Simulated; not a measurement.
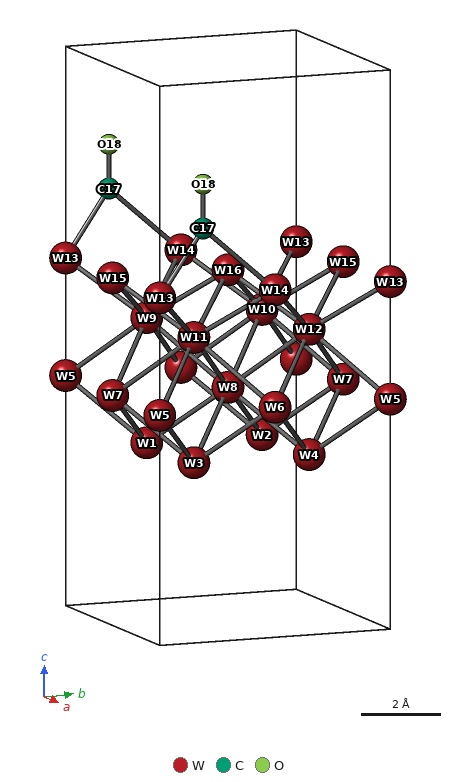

**Figure 1.** The structure as given in the input (ball-and-stick view of the cell of the calculation, with the vacuum cut short, seen slightly off an axis; atoms are numbered from 1 in the order of the input). An atom can appear more than once, as a periodic image. Near neighbours in the periodic cell (some may lie outside the picture): W has 4 W at 2.65 to 2.76 Å; W has 8 W at 2.65 to 2.80 Å; W has 1 C at 2.10 to 2.63 Å and 4 W at 2.65 Å; C has 1 O at 1.15 Å and 2 W at 2.10 to 2.63 Å; O has 1 C at 1.15 Å.

# W16CO: geometry relaxation (part 1 of 3)

- system: W16CO (slab, 18 atoms in the cell)
- method: DFT PBE, scalar-relativistic, plane waves, PAW, PAW set soft_1, no spin polarisation

The structure derives from an entry of the Crystallography Open Database. The input holds or restrains some coordinates. Forces given for the steps count only the free coordinates. Figures and captions count atoms from 1; the log counts them from 0 in places.

What the program printed:
```
Engine: dft, aarch64-unknown-linux-gnu
Pseudopotentials: kind: paw
Pseudopotential: W, paw, valence charge 14, recommended cutoff 420 eV (normal), [file]
Pseudopotential: C, paw, valence charge 4, recommended cutoff 420 eV (normal), [file]
Pseudopotential: O, paw, valence charge 6, recommended cutoff 420 eV (normal), [file]
Functional definition: PBE
  parameter kappa = 0.804
  parameter beta = 0.06672455060314922
  exchange = pbe_x(kappa = kappa, mu = beta*pi^2/3)
  correlation = pbe_c(beta = beta)
Crystal: 18 atoms, lattice volume = 863.281 Å³
Basis set: ecut = 420 eV, 16867 PW (Γ), exchange–correlation on 90×90×288 points (8 copies of the dense FFT grid, shifted against one another)
Bands: 141, of which v1, the nominal top of the filled ones, is band 117 counted from 1 (116 counted from 0)
Symmetry: 2 space group operations
Space group: Pm (ITA 6), of the structure as read, at distance tolerance 9.5e-5 Å
k-points: 9 of 16 (time reversal used)
Non-local potential: W, projectors of the file, l = 0: 3, l = 1: 2, l = 2: 2, l = 3: 1
Non-local potential: C, projectors of the file, l = 0: 2, l = 1: 2, l = 2: 1
Non-local potential: O, projectors of the file, l = 0: 2, l = 1: 2, l = 2: 1
PAW form: soft (Blöchl's): semilocal exchange-correlation on the pseudo side does not see the compensation charge
PAW one-centre angular grid: W, 590 points (default); XC on 64 Gauss nodes
PAW one-centre angular grid: C, 110 points (default); XC on 64 Gauss nodes
PAW one-centre angular grid: O, 110 points (default); XC on 64 Gauss nodes
Initial density: superposition of atomic densities (neutral atoms: chi_scale 0, normalization atom)
Initial wavefunctions: pseudopotential atomic-orbital guess
Functional: x = pbe(κ = 0.804, μ = 0.2195149727645171), c = pbe(β = 0.06672455060314922)
SCF iter   1: F=—  HF=-166985.402050 eV  |F-HF|=—  |Δ(HF+E_count)|=         —  Δρ=4.92e-2  dr2=1.15e2  ethr=3.10e-3  p=-0.000 e·Å  D=-2.65e-7 V/Å  ΔV_dip=0.00 eV  dr2_dipole=9.29e0  V_vac-E_F(+/−)=6.82/6.82 eV  ⟨swp⟩=7.9  Hψ=5951  notcnv=0
efield: sawtooth ramp at fractional position 0.8443 (placed from the atoms, in the widest stretch of the axis that holds none; the zero of the levels goes with the place), width 0.0400; the density the first Hamiltonian is built on has a dipole p = -0.000 e·Å; the dipole correction subtracts the counter field D = -2.65e-7 V/Å, which shifts the + side's vacuum level by +0.00 eV against the − side's; the planar-averaged density in the ramp window peaks in size at 5.9e-7 e/Å³
preconditioner: auto → LDOS  [metal: Δε(μ)=0.056 eV  Ē_g=5.095 eV  σ=0.100 eV  W_gap=0.29  n_scr=138 (ndim 8)  ℏωp=12.9 eV  f_vac=0.568  D(μ)=14.12/eV (n_scr^D=74)  β→1.0]
SCF iter   2: F=—  HF=-166981.979545 eV  |F-HF|=—  |Δ(HF+E_count)|=    3.42e0  Δρ=4.48e-2  dr2=1.38e2  ethr=3.10e-3  p=-0.074 e·Å  D=-1.54e-2 V/Å  ΔV_dip=0.33 eV  dr2_dipole=2.00e-1  V_vac-E_F(+/−)=2.92/2.59 eV  ⟨swp⟩=5.0  Hψ=3234  notcnv=0  defer=134
SCF iter   3: F=—  HF=-166972.125994 eV  |F-HF|=—  |Δ(HF+E_count)|=    9.85e0  Δρ=8.44e-3  dr2=4.73e0  ethr=3.10e-3  p=-0.063 e·Å  D=-1.33e-2 V/Å  ΔV_dip=0.28 eV  dr2_dipole=2.83e-1  V_vac-E_F(+/−)=5.13/4.84 eV  ⟨swp⟩=4.0  Hψ=2811  notcnv=0  defer=112
SCF iter   4: F=—  HF=-166971.767689 eV  |F-HF|=—  |Δ(HF+E_count)|=   3.58e-1  Δρ=2.46e-3  dr2=1.04e-1  ethr=2.02e-3  p=-0.129 e·Å  D=-2.71e-2 V/Å  ΔV_dip=0.58 eV  dr2_dipole=4.41e-4  V_vac-E_F(+/−)=4.84/4.26 eV  ⟨swp⟩=2.3  Hψ=1581  notcnv=0  defer=131
SCF iter   5: F=—  HF=-166971.743931 eV  |F-HF|=—  |Δ(HF+E_count)|=   2.38e-2  Δρ=9.81e-4  dr2=1.94e-2  ethr=4.42e-5  p=-0.118 e·Å  D=-2.48e-2 V/Å  ΔV_dip=0.53 eV  dr2_dipole=3.33e-5  V_vac-E_F(+/−)=4.69/4.16 eV  ⟨swp⟩=3.2  Hψ=2499  notcnv=0  defer=131
SCF iter   6: F=—  HF=-166971.745947 eV  |F-HF|=—  |Δ(HF+E_count)|=   2.02e-3  Δρ=3.48e-4  dr2=2.88e-3  ethr=8.28e-6  p=-0.115 e·Å  D=-2.42e-2 V/Å  ΔV_dip=0.52 eV  dr2_dipole=1.81e-4  V_vac-E_F(+/−)=4.69/4.17 eV  ⟨swp⟩=2.0  Hψ=1597  notcnv=0  defer=131
SCF iter   7: F=—  HF=-166971.746107 eV  |F-HF|=—  |Δ(HF+E_count)|=   1.60e-4  Δρ=9.68e-5  dr2=2.01e-4  ethr=1.23e-6  p=-0.116 e·Å  D=-2.44e-2 V/Å  ΔV_dip=0.52 eV  dr2_dipole=4.22e-5  V_vac-E_F(+/−)=4.68/4.16 eV  ⟨swp⟩=2.1  Hψ=1737  notcnv=0  defer=131
SCF iter   8: F=—  HF=-166971.746184 eV  |F-HF|=—  |Δ(HF+E_count)|=   7.67e-5  Δρ=4.39e-5  dr2=3.55e-5  ethr=8.59e-8  p=-0.117 e·Å  D=-2.45e-2 V/Å  ΔV_dip=0.52 eV  dr2_dipole=9.88e-8  V_vac-E_F(+/−)=4.68/4.16 eV  ⟨swp⟩=3.3  Hψ=2294  notcnv=0  defer=131
SCF iter   9: F=-166971.746190 eV  HF=-166971.746190 eV  |F-HF|=9.06e-7  |Δ(HF+E_count)|=   6.55e-6  Δρ=1.28e-5  dr2=4.24e-6  ethr=6.68e-9  p=-0.117 e·Å  D=-2.45e-2 V/Å  ΔV_dip=0.52 eV  dr2_dipole=8.59e-7  V_vac-E_F(+/−)=4.68/4.16 eV  ⟨swp⟩=26.2  Hψ=15005  notcnv=0
SCF 1 converged in 9 iterations: F = -166971.746190 eV  dr2 = 4.24e-6
  greatest PAW one-centre occupation: 0.999 electrons in one spin orbital (limit 2), on the W atom at site 10 (counted from 0), in its partial waves of l = 0
relax step   1: F+E_penalty+E_count = -166971.74618955 eV  Δ(F+E_penalty+E_count) = +0.000e0 eV  max|allowed force component| = 2.750e0 eV/Å  Δτ_max = 0.0000 Å  (9 SCF iters, dr2 threshold 1.56e-5 eV, accepted)
Initial density: handed on by an earlier stage of this run
Initial wavefunctions: those handed on with the density
iter 1 solved again at ethr=1.04e-5 eV; its pass at ethr=3.10e-3 eV (dr2=2.43e-2 eV) is discarded
SCF iter   1: F=—  HF=-166971.787205 eV  |F-HF|=—  |Δ(HF+E_count)|=         —  Δρ=1.26e-3  dr2=2.43e-2  ethr=1.04e-5  p=-0.117 e·Å  D=-2.45e-2 V/Å  ΔV_dip=0.52 eV  dr2_dipole=8.02e-3  V_vac-E_F(+/−)=4.68/4.16 eV  ⟨swp⟩=3.0  Hψ=3278  notcnv=0  defer=1
efield: sawtooth ramp at fractional position 0.8443 (handed on by an earlier solve), width 0.0400; the density the first Hamiltonian is built on has a dipole p = -0.117 e·Å; the dipole correction subtracts the counter field D = -2.45e-2 V/Å, which shifts the + side's vacuum level by +0.52 eV against the − side's; the planar-averaged density in the ramp window peaks in size at 6.8e-6 e/Å³
preconditioner: auto → LDOS  [metal: Δε(μ)=0.022 eV  Ē_g=4.400 eV  σ=0.100 eV  W_gap=0.13  n_scr=138 (ndim 8)  ℏωp=12.9 eV  f_vac=0.577  D(μ)=21.30/eV (n_scr^D=130)  β→1.0]
SCF iter   2: F=—  HF=-166971.783760 eV  |F-HF|=—  |Δ(HF+E_count)|=   3.45e-3  Δρ=5.81e-4  dr2=1.01e-2  ethr=1.04e-5  p=-0.152 e·Å  D=-3.19e-2 V/Å  ΔV_dip=0.68 eV  dr2_dipole=3.60e-3  V_vac-E_F(+/−)=4.84/4.16 eV  ⟨swp⟩=3.0  Hψ=1652  notcnv=0  defer=1
SCF iter   3: F=—  HF=-166971.782839 eV  |F-HF|=—  |Δ(HF+E_count)|=   9.21e-4  Δρ=1.39e-4  dr2=3.52e-4  ethr=4.30e-6  p=-0.141 e·Å  D=-2.95e-2 V/Å  ΔV_dip=0.63 eV  dr2_dipole=4.11e-5  V_vac-E_F(+/−)=4.79/4.16 eV  ⟨swp⟩=2.9  Hψ=1644  notcnv=0  defer=1
SCF iter   4: F=-166971.782759 eV  HF=-166971.782784 eV  |F-HF|=2.48e-5  |Δ(HF+E_count)|=   5.54e-5  Δρ=3.29e-5  dr2=3.37e-5  ethr=4.27e-8  p=-0.142 e·Å  D=-2.97e-2 V/Å  ΔV_dip=0.63 eV  dr2_dipole=8.48e-6  V_vac-E_F(+/−)=4.79/4.16 eV  ⟨swp⟩=18.3  Hψ=14120  notcnv=0
SCF 2 converged in 4 iterations: F = -166971.782759 eV  dr2 = 3.37e-5
relax step   2: F+E_penalty+E_count = -166971.78275906 eV  Δ(F+E_penalty+E_count) = -3.657e-2 eV  max|allowed force component| = 6.907e-1 eV/Å  Δτ_max = 0.0127 Å  (4 SCF iters, dr2 threshold 1.00e-4 eV, accepted)
SCF iter   1: F=—  HF=-166971.788055 eV  |F-HF|=—  |Δ(HF+E_count)|=         —  Δρ=1.29e-3  dr2=1.83e-2  ethr=3.48e-4  p=-0.142 e·Å  D=-2.97e-2 V/Å  ΔV_dip=0.63 eV  dr2_dipole=4.69e-3  V_vac-E_F(+/−)=4.79/4.16 eV  ⟨swp⟩=2.0  Hψ=2095  notcnv=0  defer=33
efield: sawtooth ramp at fractional position 0.8443 (handed on by an earlier solve), width 0.0400; the density the first Hamiltonian is built on has a dipole p = -0.142 e·Å; the dipole correction subtracts the counter field D = -2.97e-2 V/Å, which shifts the + side's vacuum level by +0.63 eV against the − side's; the planar-averaged density in the ramp window peaks in size at 7.0e-6 e/Å³
preconditioner: auto → LDOS  [metal: Δε(μ)=0.021 eV  Ē_g=4.396 eV  σ=0.100 eV  W_gap=0.12  n_scr=138 (ndim 8)  ℏωp=12.9 eV  f_vac=0.578  D(μ)=21.14/eV (n_scr^D=130)  β→1.0]
SCF iter   2: F=—  HF=-166971.786578 eV  |F-HF|=—  |Δ(HF+E_count)|=   1.48e-3  Δρ=4.50e-4  dr2=7.21e-3  ethr=7.82e-6  p=-0.155 e·Å  D=-3.24e-2 V/Å  ΔV_dip=0.69 eV  dr2_dipole=1.86e-3  V_vac-E_F(+/−)=4.85/4.16 eV  ⟨swp⟩=2.2  Hψ=1926  notcnv=0  defer=35
SCF iter   3: F=—  HF=-166971.786119 eV  |F-HF|=—  |Δ(HF+E_count)|=   4.59e-4  Δρ=1.11e-4  dr2=2.95e-4  ethr=3.08e-6  p=-0.150 e·Å  D=-3.14e-2 V/Å  ΔV_dip=0.67 eV  dr2_dipole=4.24e-5  V_vac-E_F(+/−)=4.83/4.16 eV  ⟨swp⟩=2.9  Hψ=1636  notcnv=0  defer=35
SCF iter   4: F=-166971.786071 eV  HF=-166971.786085 eV  |F-HF|=1.34e-5  |Δ(HF+E_count)|=   3.45e-5  Δρ=2.67e-5  dr2=1.71e-5  ethr=1.27e-8  p=-0.150 e·Å  D=-3.15e-2 V/Å  ΔV_dip=0.67 eV  dr2_dipole=1.10e-6  V_vac-E_F(+/−)=4.83/4.16 eV  ⟨swp⟩=18.7  Hψ=14189  notcnv=0
SCF 3 converged in 4 iterations: F = -166971.786071 eV  dr2 = 1.71e-5
relax step   3: F+E_penalty+E_count = -166971.78607128 eV  Δ(F+E_penalty+E_count) = -3.312e-3 eV  max|allowed force component| = 8.161e-2 eV/Å  Δτ_max = 0.0239 Å  (4 SCF iters, dr2 threshold 2.98e-5 eV, accepted)
SCF iter   1: F=—  HF=-166971.786288 eV  |F-HF|=—  |Δ(HF+E_count)|=         —  Δρ=3.12e-4  dr2=8.36e-4  ethr=6.23e-6  p=-0.150 e·Å  D=-3.15e-2 V/Å  ΔV_dip=0.67 eV  dr2_dipole=1.29e-4  V_vac-E_F(+/−)=4.83/4.16 eV  ⟨swp⟩=2.4  Hψ=1987  notcnv=0
efield: sawtooth ramp at fractional position 0.8443 (handed on by an earlier solve), width 0.0400; the density the first Hamiltonian is built on has a dipole p = -0.150 e·Å; the dipole correction subtracts the counter field D = -3.15e-2 V/Å, which shifts the + side's vacuum level by +0.67 eV against the − side's; the planar-averaged density in the ramp window peaks in size at 6.8e-6 e/Å³
preconditioner: auto → LDOS  [metal: Δε(μ)=0.022 eV  Ē_g=4.393 eV  σ=0.100 eV  W_gap=0.12  n_scr=138 (ndim 8)  ℏωp=12.9 eV  f_vac=0.578  D(μ)=21.12/eV (n_scr^D=130)  β→1.0]
SCF iter   2: F=—  HF=-166971.786211 eV  |F-HF|=—  |Δ(HF+E_count)|=   7.67e-5  Δρ=1.25e-4  dr2=4.11e-4  ethr=3.57e-7  p=-0.151 e·Å  D=-3.16e-2 V/Å  ΔV_dip=0.67 eV  dr2_dipole=5.38e-5  V_vac-E_F(+/−)=4.83/4.16 eV  ⟨swp⟩=3.0  Hψ=1978  notcnv=0
SCF iter   3: F=—  HF=-166971.786184 eV  |F-HF|=—  |Δ(HF+E_count)|=   2.73e-5  Δρ=2.98e-5  dr2=1.76e-5  ethr=1.76e-7  p=-0.151 e·Å  D=-3.16e-2 V/Å  ΔV_dip=0.67 eV  dr2_dipole=1.83e-6  V_vac-E_F(+/−)=4.83/4.16 eV  ⟨swp⟩=2.1  Hψ=1634  notcnv=0
SCF iter   4: F=—  HF=-166971.786245 eV  |F-HF|=—  |Δ(HF+E_count)|=   6.14e-5  Δρ=6.64e-6  dr2=8.22e-7  ethr=7.54e-9  p=-0.151 e·Å  D=-3.16e-2 V/Å  ΔV_dip=0.67 eV  dr2_dipole=1.61e-9  V_vac-E_F(+/−)=4.83/4.16 eV  ⟨swp⟩=3.0  Hψ=2299  notcnv=0
SCF iter   5: F=-166971.786245 eV  HF=-166971.786245 eV  |F-HF|=2.44e-8  |Δ(HF+E_count)|=   7.56e-8  Δρ=2.15e-6  dr2=7.02e-8  ethr=4.27e-11  p=-0.151 e·Å  D=-3.16e-2 V/Å  ΔV_dip=0.67 eV  dr2_dipole=1.27e-9  V_vac-E_F(+/−)=4.83/4.16 eV  ⟨swp⟩=16.3  Hψ=10676  notcnv=0
SCF 4 converged in 5 iterations: F = -166971.786245 eV  dr2 = 7.02e-8
relax step   4: F+E_penalty+E_count = -166971.78624542 eV  Δ(F+E_penalty+E_count) = -1.741e-4 eV  max|allowed force component| = 8.953e-3 eV/Å  Δτ_max = 0.0062 Å  (5 SCF iters, accepted)
```

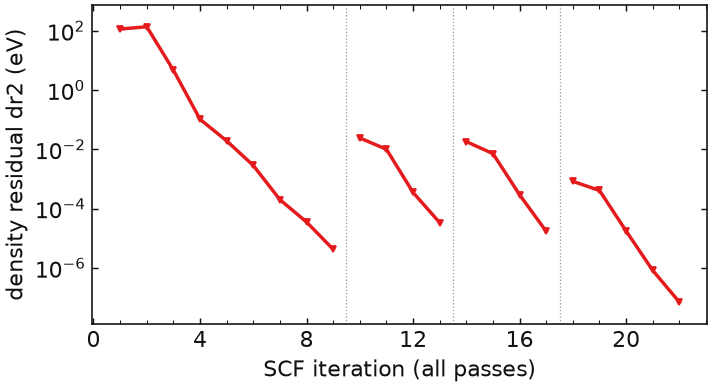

**Figure 2.** Convergence of the self-consistent field: density residual dr2 against the SCF iteration. The dotted lines part the SCF passes of the relaxation: geometry steps, rejected trials and re-solves on a re-selected basis. The passes take 9, 4, 4 and 5 iterations.

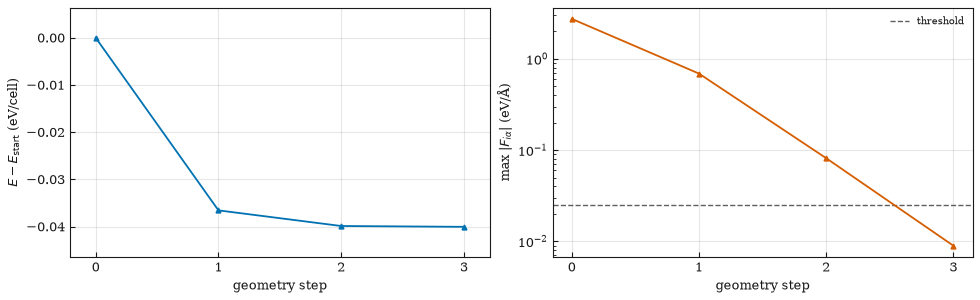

**Figure 3.** Progress of the restrained relaxation, step by step (the first geometry is step 0 here and step 1 in the log).

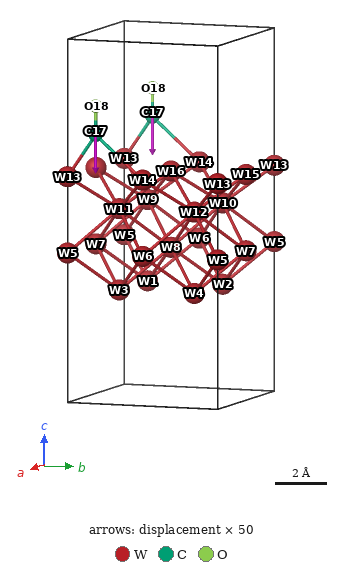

**Figure 4.** The starting structure with the displacements as pink arrows, magnified 50 times (ball-and-stick view of the cell of the calculation, with the vacuum cut short, seen slightly off an axis). After 3 geometry steps the energy has fallen by 40.1 meV per cell of the calculation. Largest force component: 2.8 eV/Å at the start, 0.009 eV/Å at the end. C17 moves most: 0.031 Å. By element the largest moves are C 0.031 Å, O 0.001 Å. W stays in place. The cell stays as it was. Distances before and after: C17–O18 1.150 → 1.180 Å, W13–C17 2.096 → 2.070 Å, W14–C17 2.632 → 2.611 Å. (Atoms are counted from 1 in the order of the input.)

The PBE relaxation behind this (18 atoms in its input) took 2.1 min of wall time on 8 threads of Arm Neoverse N1, with a peak memory of 3.7 GiB. Launch command: `dft run input.yaml --threads 8 --pin off --max-ram 22528MiB --backend cpu --events-out ev --progress --plain --runs-dir out`. The host was shared, so the time is rough. The program was a development build.
